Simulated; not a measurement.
# MoH2O+ (sextet): PBE, r2SCAN, PBE0, B3LYP, wB97M-V, B2PLYP, RPA-PBE over vertical gaps between states, def2-TZVPP

Aim: run MoH2O+ (sextet) with these functionals over vertical gaps between states, and hold them against the top wave-function level at the same points.

Computed with an electronic-structure code, Gaussian basis. Level: def2-TZVPP, all electrons in the functionals, frozen cores in the correlation of double hybrids and RPA.

To be run: PBE, r2SCAN, PBE0, B3LYP, wB97M-V, B2PLYP, RPA-PBE, at charge 1, sextet; charge 1, quartet; charge 1, octet.

5 further runs of the same task are left out: 2 for a known fault of the program, 3 set aside as unsound or not needed. Runs told in other sessions of the task aren't counted.

### 1 The system

The geometry is a PBE0/def2-TZVP stationary point (not a proven minimum). No spin-orbit coupling is included. Elements past krypton take def2 core potentials.

4 atoms, charge 1, spin multiplicity 6.

Atoms are counted from 1 here; the program's logs count them from 0.

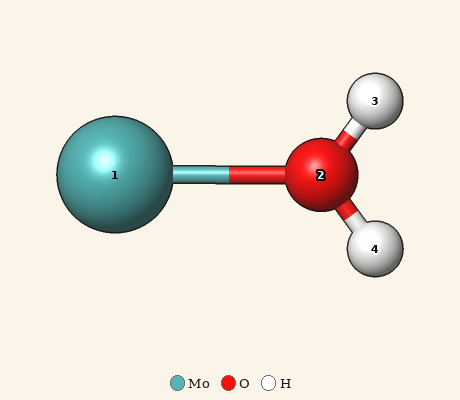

The geometry (molybdenum teal, oxygen red, hydrogen white); atoms are numbered from 1 in the order of the file.

No dispersion term is added; wB97M-V holds VV10 nonlocal correlation. B3LYP takes the VWN-RPA correlation.

The geometry shown and the zero of energy belong to the point charge 1, sextet. The yardstick, UCCSD(T), and other wave-function levels (R restricted, U unrestricted, valence and pair active spaces) come from earlier runs.

### 2 PBE, charge 1, sextet

The input, in.yaml:

```yaml
crystal:
  periodic: [false, false, false]
  atoms:
    - {symbol: Mo, position_ang: [0.000000, 0.000000, 0.353257]}
    - {symbol: O, position_ang: [0.000000, 0.000000, -1.817854]}
    - {symbol: H, position_ang: [0.000000, 0.780356, -2.384507]}
    - {symbol: H, position_ang: [0.000000, -0.780356, -2.384507]}
basis:
  gaussian: {orbitals: def2-TZVPP}
total_charge: 1
magnetization: {spin_polarized: true, initial_magnetization: 5}
hamiltonian: {xc: {name: PBE}}
output: {orbitals: {seedname: orbitals}}
```

The run is started by

```
> dft run in.yaml --threads 2 --pin off --events-out ev --progress --plain --max-ram 24576MiB --backend cuda --devices 0, --max-vram 18GiB
```

Output:

```text
Functional definition: PBE
  name "PBE"
  cite "Perdew, Burke & Ernzerhof, Phys. Rev. Lett. 77, 3865 (1996) doi:10.1103/PhysRevLett.77.3865"
  parent pbe
  parameter kappa = 0.804
  parameter beta = 0.06672455060314922
  exchange = pbe_x(kappa = kappa, mu = beta*pi^2/3)
  correlation = pbe_c(beta = beta)
568 factors; their error is unknown
mean field evaluation 1: about -3907.5541 eV, gradient 7.6e1 eV
mean field evaluation 2: about -3806.5090 eV, gradient 1.4e2 eV
mean field evaluation 4: about -3924.5001 eV, gradient 1.9e1 eV
mean field evaluation 8: about -3926.3229 eV, gradient 4.0e-2 eV
mean field evaluation 16: about -3926.3180 eV, gradient 2.9e-5 eV
mean field -3926.31799909 eV, -144.2895251127 hartree, gradient 2.9e-5 eV, S^2 8.752992; 0 other end points of the search recorded, 0 dependent functions left out
reference -3926.31805092 eV, -144.2895270172 hartree; 14, 9 occupied and 101, 106 virtual orbitals, 568 factors
Total energy: -3926.31805092 eV, -144.2895270172 hartree
```

It took 6 s on 1 × H100 (card shared with other runs) with 2 threads of AMD EPYC 7R13, shared host; peak host memory 0.76 GiB.

From the report: ⟨S²⟩ of the determinant 8.753 (pure sextet: 8.75).

### 3 PBE, charge 1, quartet

in.yaml: that of step 2 with these lines changed.

```diff
@@ -10,3 +10,3 @@
 total_charge: 1
-magnetization: {spin_polarized: true, initial_magnetization: 5}
+magnetization: {spin_polarized: true, initial_magnetization: 3}
 hamiltonian: {xc: {name: PBE}}
```

Launched as before.

Output, cut to the lines that bear on the results:

```text
Functional definition: PBE
  name "PBE"
  cite "Perdew, Burke & Ernzerhof, Phys. Rev. Lett. 77, 3865 (1996) doi:10.1103/PhysRevLett.77.3865"
  parent pbe
[...]
568 factors; their error is unknown
[...]
mean field -3925.08100588 eV, -144.2440664506 hartree, gradient 3.9e-6 eV, S^2 4.746787; 32 other end points of the search recorded, 0 dependent functions left out
reference -3925.08105160 eV, -144.2440681309 hartree; 13, 10 occupied and 102, 105 virtual orbitals, 568 factors
Total energy: -3925.08105160 eV, -144.2440681309 hartree
```

Wall time 26 s (1 × H100 (card shared with other runs) with 2 threads of AMD EPYC 7R13, shared host); peak host memory 0.78 GiB.

From the report: ⟨S²⟩ of the determinant 4.747 (pure quartet: 3.75). The determinant of PBE (⟨S²⟩ 4.75) is far from a pure spin state, so its energy mixes those of several spin states; that is harmless only where they are near-degenerate.

From charge 1, sextet: +1.237 eV.

### 4 PBE, charge 1, octet

in.yaml: that of step 3 with these lines changed.

```diff
@@ -10,3 +10,3 @@
 total_charge: 1
-magnetization: {spin_polarized: true, initial_magnetization: 3}
+magnetization: {spin_polarized: true, initial_magnetization: 7}
 hamiltonian: {xc: {name: PBE}}
```

Launched as before.

Output:

```text
Functional definition: PBE
  name "PBE"
  cite "Perdew, Burke & Ernzerhof, Phys. Rev. Lett. 77, 3865 (1996) doi:10.1103/PhysRevLett.77.3865"
  parent pbe
  parameter kappa = 0.804
  parameter beta = 0.06672455060314922
  exchange = pbe_x(kappa = kappa, mu = beta*pi^2/3)
  correlation = pbe_c(beta = beta)
568 factors; their error is unknown
mean field evaluation 1: about -3909.2842 eV, gradient 5.0e1 eV
mean field evaluation 2: about -3876.0974 eV, gradient 8.3e1 eV
mean field evaluation 4: about -3918.4242 eV, gradient 6.1e0 eV
mean field evaluation 8: about -3918.5617 eV, gradient 1.8e-1 eV
mean field evaluation 16: about -3918.5618 eV, gradient 3.1e-5 eV
mean field evaluation 32: about -3918.5618 eV, gradient 3.1e-5 eV
mean field -3918.56175322 eV, -144.0044883342 hartree, gradient 3.1e-5 eV, S^2 15.751871; 1 other end points of the search recorded, 0 dependent functions left out
reference -3918.56180535 eV, -144.0044902500 hartree; 15, 8 occupied and 100, 107 virtual orbitals, 568 factors
Total energy: -3918.56180535 eV, -144.0044902500 hartree
```

Wall time 3.4 s (1 × H100 (card shared with other runs) with 2 threads of AMD EPYC 7R13, shared host); peak host memory 0.75 GiB.

From the report: ⟨S²⟩ of the determinant 15.752 (pure octet: 15.75).

From charge 1, sextet: +7.756 eV.

### 5 r2SCAN, charge 1, sextet

in.yaml: that of step 4 with these lines changed.

```diff
@@ -10,4 +10,4 @@
 total_charge: 1
-magnetization: {spin_polarized: true, initial_magnetization: 7}
-hamiltonian: {xc: {name: PBE}}
-output: {orbitals: {seedname: orbitals}}
+magnetization: {spin_polarized: true, initial_magnetization: 5}
+hamiltonian: {xc: {name: r2SCAN}}
+output: {forces: true}
```

The command is unchanged.

Output, cut to the lines that bear on the results:

```text
Functional definition: r2SCAN
  name "r2SCAN"
  cite "Furness, Kaplan, Ning, Perdew & Sun, J. Phys. Chem. Lett. 11, 8208 (2020) doi:10.1021/acs.jpclett.0c02405"
  cite "Furness, Kaplan, Ning, Perdew & Sun, J. Phys. Chem. Lett. 11, 9248 (2020) doi:10.1021/acs.jpclett.0c03077"
  parent r2scan
[...]
568 factors; their error is unknown
[...]
mean field -3928.28676792 eV, -144.3618760326 hartree, gradient 3.1e-5 eV, S^2 8.754390; 0 other end points of the search recorded, 0 dependent functions left out
[...]
reference -3928.28678531 eV, -144.3618766718 hartree; 14, 9 occupied and 101, 106 virtual orbitals, 568 factors
Total energy: -3928.28678531 eV, -144.3618766718 hartree
Atom 0 at     0.000000     0.000000     0.353257 Å, force    -0.000000    -0.000000    -0.208491 eV/Å
Atom 1 at     0.000000     0.000000    -1.817854 Å, force     0.000000     0.000000     0.195518 eV/Å
Atom 2 at     0.000000     0.780356    -2.384507 Å, force    -0.000000     0.017654     0.006486 eV/Å
Atom 3 at     0.000000    -0.780356    -2.384507 Å, force    -0.000000    -0.017654     0.006486 eV/Å
Dipole moment:     0.000000     0.000000    -0.431965 e Å
```

Run time: 5.5 s. Hardware: 1 × H100 (card shared with other runs) with 2 threads of AMD EPYC 7R13, shared host; peak host memory 0.79 GiB.

From the report: ⟨S²⟩ of the determinant 8.754 (pure sextet: 8.75).

### 6 r2SCAN, charge 1, quartet

in.yaml: that of step 5 with these lines changed.

```diff
@@ -10,4 +10,3 @@
 total_charge: 1
-magnetization: {spin_polarized: true, initial_magnetization: 5}
+magnetization: {spin_polarized: true, initial_magnetization: 3}
 hamiltonian: {xc: {name: r2SCAN}}
-output: {forces: true}
```

Launched as before.

Output, cut to the lines that bear on the results:

```text
Functional definition: r2SCAN
  name "r2SCAN"
  cite "Furness, Kaplan, Ning, Perdew & Sun, J. Phys. Chem. Lett. 11, 8208 (2020) doi:10.1021/acs.jpclett.0c02405"
  cite "Furness, Kaplan, Ning, Perdew & Sun, J. Phys. Chem. Lett. 11, 9248 (2020) doi:10.1021/acs.jpclett.0c03077"
  parent r2scan
[...]
568 factors; their error is unknown
[...]
mean field -3926.92953777 eV, -144.3119987446 hartree, gradient 8.6e-6 eV, S^2 4.754117; 17 other end points of the search recorded, 0 dependent functions left out
reference -3926.92955874 eV, -144.3119995154 hartree; 13, 10 occupied and 102, 105 virtual orbitals, 568 factors
Total energy: -3926.92955874 eV, -144.3119995154 hartree
```

It took 32 s on 1 × H100 (card shared with other runs) with 2 threads of AMD EPYC 7R13, shared host; peak host memory 0.8 GiB.

From the report: ⟨S²⟩ of the determinant 4.754 (pure quartet: 3.75). The determinant of r2SCAN (⟨S²⟩ 4.75) is far from a pure spin state, so its energy mixes those of several spin states; that is harmless only where they are near-degenerate.

From charge 1, sextet: +1.357 eV.

### 7 r2SCAN, charge 1, octet

in.yaml: that of step 6 with these lines changed.

```diff
@@ -10,3 +10,3 @@
 total_charge: 1
-magnetization: {spin_polarized: true, initial_magnetization: 3}
+magnetization: {spin_polarized: true, initial_magnetization: 7}
 hamiltonian: {xc: {name: r2SCAN}}
```

Launched as before.

Output:

```text
Functional definition: r2SCAN
  name "r2SCAN"
  cite "Furness, Kaplan, Ning, Perdew & Sun, J. Phys. Chem. Lett. 11, 8208 (2020) doi:10.1021/acs.jpclett.0c02405"
  cite "Furness, Kaplan, Ning, Perdew & Sun, J. Phys. Chem. Lett. 11, 9248 (2020) doi:10.1021/acs.jpclett.0c03077"
  parent r2scan
  parameter k0 = 0.174
  parameter k1 = 0.065
  parameter a1 = 4.9479
  exchange = r2scan_x(k0 = k0, k1 = k1, a1 = a1)
  correlation = r2scan_c
568 factors; their error is unknown
mean field evaluation 1: about -3912.7645 eV, gradient 4.6e1 eV
mean field evaluation 2: about -3902.5987 eV, gradient 6.2e1 eV
mean field evaluation 4: about -3920.4409 eV, gradient 6.0e0 eV
mean field evaluation 8: about -3920.6091 eV, gradient 1.1e-1 eV
mean field evaluation 16: about -3920.6016 eV, gradient 3.6e-5 eV
mean field -3920.60162966 eV, -144.0794524108 hartree, gradient 3.8e-5 eV, S^2 15.754399; 0 other end points of the search recorded, 0 dependent functions left out
reference -3920.60165045 eV, -144.0794531749 hartree; 15, 8 occupied and 100, 107 virtual orbitals, 568 factors
Total energy: -3920.60165045 eV, -144.0794531749 hartree
```

It took 4.4 s on 1 × H100 (card shared with other runs) with 2 threads of AMD EPYC 7R13, shared host; peak host memory 0.79 GiB.

From the report: ⟨S²⟩ of the determinant 15.754 (pure octet: 15.75).

From charge 1, sextet: +7.685 eV.

### 8 PBE0, charge 1, sextet

in.yaml: that of step 7 with these lines changed.

```diff
@@ -10,3 +10,4 @@
 total_charge: 1
-magnetization: {spin_polarized: true, initial_magnetization: 7}
-hamiltonian: {xc: {name: r2SCAN}}
+magnetization: {spin_polarized: true, initial_magnetization: 5}
+hamiltonian: {xc: {name: PBE0}}
+output: {forces: true, orbitals: {seedname: orbitals}}
```

The command is unchanged.

Output, cut to the lines that bear on the results:

```text
Functional definition: PBE0
  name "PBE0"
  cite "Adamo & Barone, J. Chem. Phys. 110, 6158 (1999) doi:10.1063/1.478522"
  cite "Perdew, Burke & Ernzerhof, Phys. Rev. Lett. 77, 3865 (1996) doi:10.1103/PhysRevLett.77.3865"
  parent pbe
[...]
638 factors; their error is unknown
[...]
mean field -3925.90676770 eV, -144.2744126377 hartree, gradient 6.9e-5 eV, S^2 8.753024; 0 other end points of the search recorded, 0 dependent functions left out
[...]
reference -3925.90680511 eV, -144.2744140127 hartree; 14, 9 occupied and 101, 106 virtual orbitals, 638 factors
Total energy: -3925.90680511 eV, -144.2744140127 hartree
Atom 0 at     0.000000     0.000000     0.353257 Å, force     0.000000    -0.000000    -0.029462 eV/Å
Atom 1 at     0.000000     0.000000    -1.817854 Å, force    -0.000000    -0.000000    -0.078290 eV/Å
Atom 2 at     0.000000     0.780356    -2.384507 Å, force     0.000000    -0.088908     0.053876 eV/Å
Atom 3 at     0.000000    -0.780356    -2.384507 Å, force     0.000000     0.088908     0.053876 eV/Å
Dipole moment:     0.000000     0.000000    -0.404226 e Å
```

Wall time 6.5 s (1 × H100 (card shared with other runs) with 2 threads of AMD EPYC 7R13, shared host); peak host memory 0.78 GiB.

From the report: ⟨S²⟩ of the determinant 8.753 (pure sextet: 8.75).

### 9 PBE0, charge 1, quartet

in.yaml: that of step 8 with these lines changed.

```diff
@@ -10,4 +10,4 @@
 total_charge: 1
-magnetization: {spin_polarized: true, initial_magnetization: 5}
+magnetization: {spin_polarized: true, initial_magnetization: 3}
 hamiltonian: {xc: {name: PBE0}}
-output: {forces: true, orbitals: {seedname: orbitals}}
+output: {orbitals: {seedname: orbitals}}
```

Same command.

Output, cut to the lines that bear on the results:

```text
Functional definition: PBE0
  name "PBE0"
  cite "Adamo & Barone, J. Chem. Phys. 110, 6158 (1999) doi:10.1063/1.478522"
  cite "Perdew, Burke & Ernzerhof, Phys. Rev. Lett. 77, 3865 (1996) doi:10.1103/PhysRevLett.77.3865"
  parent pbe
[...]
638 factors; their error is unknown
[...]
mean field -3924.59122768 eV, -144.2260674339 hartree, gradient 2.8e-6 eV, S^2 4.751516; 9 other end points of the search recorded, 0 dependent functions left out
reference -3924.59126244 eV, -144.2260687112 hartree; 13, 10 occupied and 102, 105 virtual orbitals, 638 factors
Total energy: -3924.59126244 eV, -144.2260687112 hartree
```

Run time: 15 s. Hardware: 1 × H100 (card shared with other runs) with 2 threads of AMD EPYC 7R13, shared host; peak host memory 0.79 GiB.

From the report: ⟨S²⟩ of the determinant 4.752 (pure quartet: 3.75). The determinant of PBE0 (⟨S²⟩ 4.75) is far from a pure spin state, so its energy mixes those of several spin states; that is harmless only where they are near-degenerate.

From charge 1, sextet: +1.316 eV.

Orbitals, density, ELF and potential are computed afterwards from the orbital file.

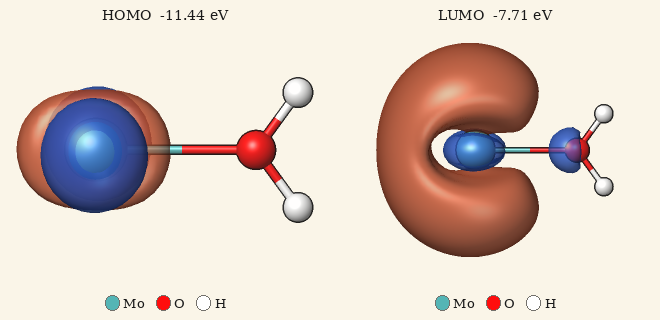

Frontier orbitals at PBE0/def2-TZVPP (alpha spin); each surface holds 70 % of the orbital's density, blue and red mark the sign.

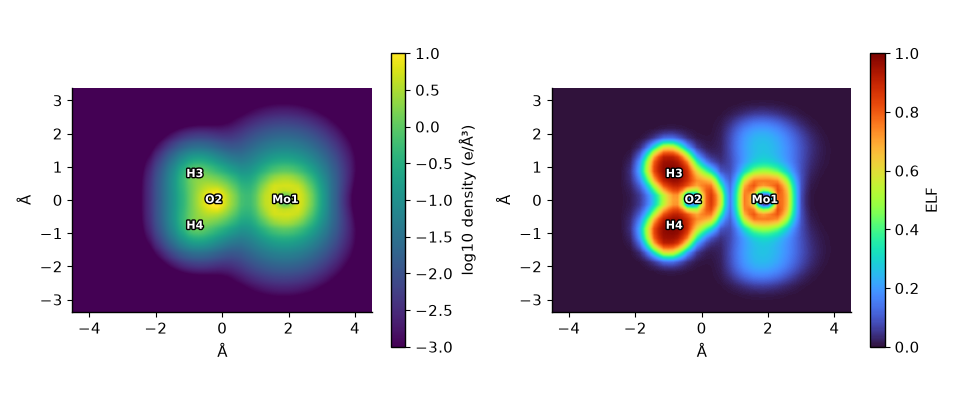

Density (left) and ELF (right) in a plane through or near 4 of the atoms.

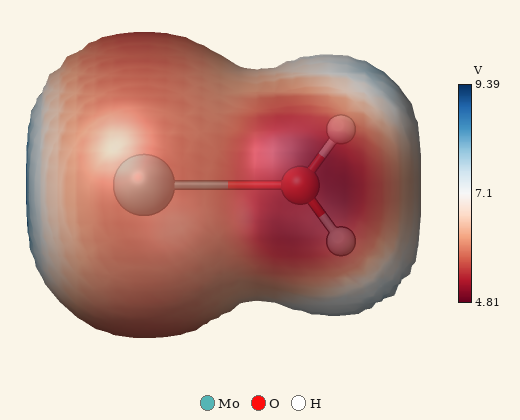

The potential that a unit positive charge feels on the 0.002 e/bohr³ surface, from 4.81 V near O2 to 9.39 V near Mo1.

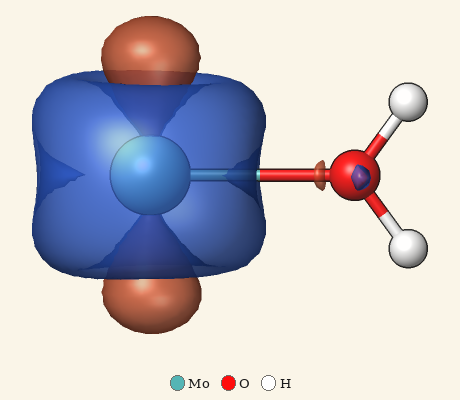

Spin density at ±0.05 e/Å³ (alpha excess blue, beta excess red).

### 10 PBE0, charge 1, octet

in.yaml: that of step 9 with these lines changed.

```diff
@@ -10,3 +10,3 @@
 total_charge: 1
-magnetization: {spin_polarized: true, initial_magnetization: 3}
+magnetization: {spin_polarized: true, initial_magnetization: 7}
 hamiltonian: {xc: {name: PBE0}}
```

Same command.

Output:

```text
Functional definition: PBE0
  name "PBE0"
  cite "Adamo & Barone, J. Chem. Phys. 110, 6158 (1999) doi:10.1063/1.478522"
  cite "Perdew, Burke & Ernzerhof, Phys. Rev. Lett. 77, 3865 (1996) doi:10.1103/PhysRevLett.77.3865"
  parent pbe
  parameter a = 0.25
  parameter kappa = 0.804
  parameter beta = 0.06672455060314922
  exchange = (1 - a)*pbe_x(kappa = kappa, mu = beta*pi^2/3) + a*exact_x
  correlation = pbe_c(beta = beta)
638 factors; their error is unknown
mean field evaluation 1: about -3911.5747 eV, gradient 4.2e1 eV
mean field evaluation 2: about -3907.8832 eV, gradient 4.8e1 eV
mean field evaluation 4: about -3917.9464 eV, gradient 3.4e0 eV
mean field evaluation 8: about -3918.0010 eV, gradient 5.1e-2 eV
mean field evaluation 16: about -3918.0856 eV, gradient 1.8e-4 eV
mean field -3918.08560702 eV, -143.9869902842 hartree, gradient 7.8e-5 eV, S^2 15.752871; 0 other end points of the search recorded, 0 dependent functions left out
reference -3918.08564611 eV, -143.9869917207 hartree; 15, 8 occupied and 100, 107 virtual orbitals, 638 factors
Total energy: -3918.08564611 eV, -143.9869917207 hartree
```

It took 4 s on 1 × H100 (card shared with other runs) with 2 threads of AMD EPYC 7R13, shared host; peak host memory 0.78 GiB.

From the report: ⟨S²⟩ of the determinant 15.753 (pure octet: 15.75).

From charge 1, sextet: +7.821 eV.

The fields below are evaluated on a grid from the run's orbitals.

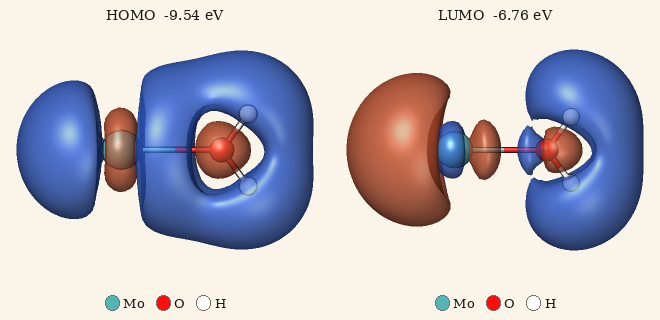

Frontier orbitals at PBE0/def2-TZVPP (alpha spin); each surface holds 70 % of the orbital's density, blue and red mark the sign.

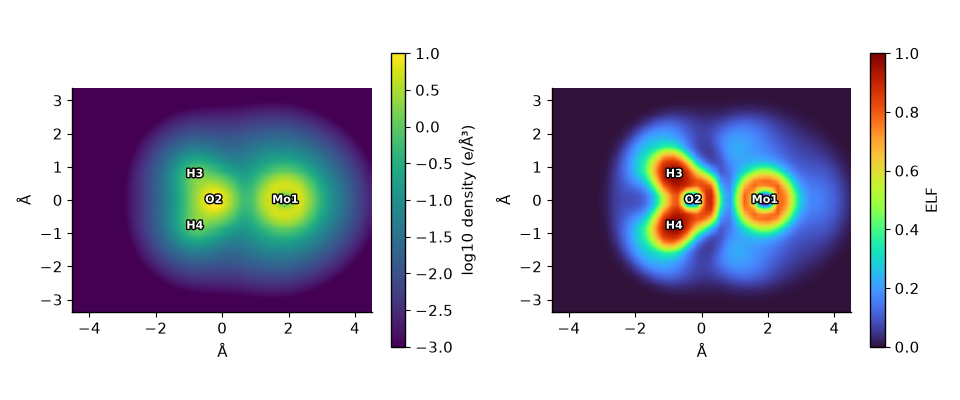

Density (left) and ELF (right) in a plane through or near 4 of the atoms.

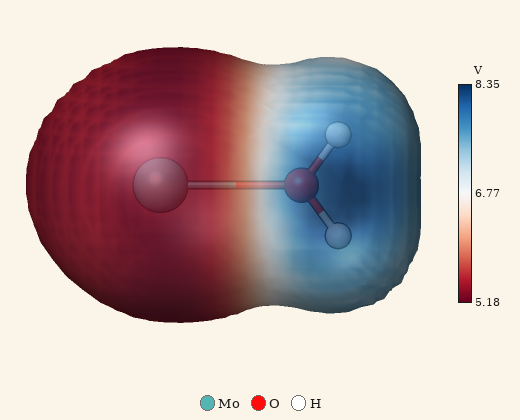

The potential that a unit positive charge feels on the 0.002 e/bohr³ surface, from 5.18 V near Mo1 to 8.35 V near H4.

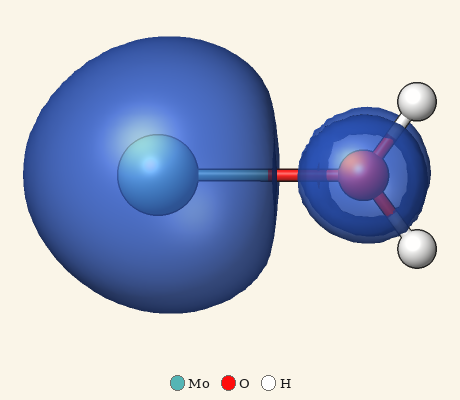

Spin density at ±0.09 e/Å³ (alpha excess blue, beta excess red).

### 11 B3LYP, charge 1, sextet

in.yaml: that of step 10 with these lines changed.

```diff
@@ -10,4 +10,3 @@
 total_charge: 1
-magnetization: {spin_polarized: true, initial_magnetization: 7}
-hamiltonian: {xc: {name: PBE0}}
-output: {orbitals: {seedname: orbitals}}
+magnetization: {spin_polarized: true, initial_magnetization: 5}
+hamiltonian: {xc: {name: B3LYP}}
```

The command is unchanged.

Output, cut to the lines that bear on the results:

```text
Functional definition: B3LYP
  name "B3LYP"
  cite "Stephens, Devlin, Chabalowski & Frisch, J. Phys. Chem. 98, 11623 (1994) doi:10.1021/j100096a001"
  cite "Becke, Phys. Rev. A 38, 3098 (1988) doi:10.1103/PhysRevA.38.3098"
  cite "Lee, Yang & Parr, Phys. Rev. B 37, 785 (1988) doi:10.1103/PhysRevB.37.785"
  cite "Vosko, Wilk & Nusair, Can. J. Phys. 58, 1200 (1980) doi:10.1139/p80-159"
[...]
631 factors; their error is unknown
[...]
mean field -3928.74066861 eV, -144.3785565755 hartree, gradient 2.6e-5 eV, S^2 8.751674; 0 other end points of the search recorded, 0 dependent functions left out
reference -3928.74088125 eV, -144.3785643896 hartree; 14, 9 occupied and 101, 106 virtual orbitals, 631 factors
Total energy: -3928.74088125 eV, -144.3785643896 hartree
```

It took 3.6 s on 1 × H100 (card shared with other runs) with 2 threads of AMD EPYC 7R13, shared host; peak host memory 0.78 GiB.

From the report: ⟨S²⟩ of the determinant 8.752 (pure sextet: 8.75).

### 12 B3LYP, charge 1, quartet

in.yaml: that of step 11 with these lines changed.

```diff
@@ -10,3 +10,3 @@
 total_charge: 1
-magnetization: {spin_polarized: true, initial_magnetization: 5}
+magnetization: {spin_polarized: true, initial_magnetization: 3}
 hamiltonian: {xc: {name: B3LYP}}
```

Same command.

Output, cut to the lines that bear on the results:

```text
Functional definition: B3LYP
  name "B3LYP"
  cite "Stephens, Devlin, Chabalowski & Frisch, J. Phys. Chem. 98, 11623 (1994) doi:10.1021/j100096a001"
  cite "Becke, Phys. Rev. A 38, 3098 (1988) doi:10.1103/PhysRevA.38.3098"
  cite "Lee, Yang & Parr, Phys. Rev. B 37, 785 (1988) doi:10.1103/PhysRevB.37.785"
  cite "Vosko, Wilk & Nusair, Can. J. Phys. 58, 1200 (1980) doi:10.1139/p80-159"
[...]
631 factors; their error is unknown
[...]
mean field -3927.67518794 eV, -144.3394008828 hartree, gradient 4.2e-6 eV, S^2 4.751829; 9 other end points of the search recorded, 0 dependent functions left out
reference -3927.67540056 eV, -144.3394086965 hartree; 13, 10 occupied and 102, 105 virtual orbitals, 631 factors
Total energy: -3927.67540056 eV, -144.3394086965 hartree
```

It took 11 s on 1 × H100 (card shared with other runs) with 2 threads of AMD EPYC 7R13, shared host; peak host memory 0.78 GiB.

From the report: ⟨S²⟩ of the determinant 4.752 (pure quartet: 3.75). The determinant of B3LYP (⟨S²⟩ 4.75) is far from a pure spin state, so its energy mixes those of several spin states; that is harmless only where they are near-degenerate.

From charge 1, sextet: +1.065 eV.

### 13 B3LYP, charge 1, octet

in.yaml: that of step 12 with these lines changed.

```diff
@@ -10,3 +10,3 @@
 total_charge: 1
-magnetization: {spin_polarized: true, initial_magnetization: 3}
+magnetization: {spin_polarized: true, initial_magnetization: 7}
 hamiltonian: {xc: {name: B3LYP}}
```

The command is unchanged.

Output, cut to the lines that bear on the results:

```text
Functional definition: B3LYP
  name "B3LYP"
  cite "Stephens, Devlin, Chabalowski & Frisch, J. Phys. Chem. 98, 11623 (1994) doi:10.1021/j100096a001"
  cite "Becke, Phys. Rev. A 38, 3098 (1988) doi:10.1103/PhysRevA.38.3098"
  cite "Lee, Yang & Parr, Phys. Rev. B 37, 785 (1988) doi:10.1103/PhysRevB.37.785"
  cite "Vosko, Wilk & Nusair, Can. J. Phys. 58, 1200 (1980) doi:10.1139/p80-159"
[...]
631 factors; their error is unknown
[...]
mean field -3920.79460112 eV, -144.0865439810 hartree, gradient 7.9e-5 eV, S^2 15.751905; 0 other end points of the search recorded, 0 dependent functions left out
reference -3920.79483022 eV, -144.0865524003 hartree; 15, 8 occupied and 100, 107 virtual orbitals, 631 factors
Total energy: -3920.79483022 eV, -144.0865524003 hartree
```

Run time: 4.3 s. Hardware: 1 × H100 (card shared with other runs) with 2 threads of AMD EPYC 7R13, shared host; peak host memory 0.77 GiB.

From the report: ⟨S²⟩ of the determinant 15.752 (pure octet: 15.75).

From charge 1, sextet: +7.946 eV.

(Continued in part 2 of 2.)
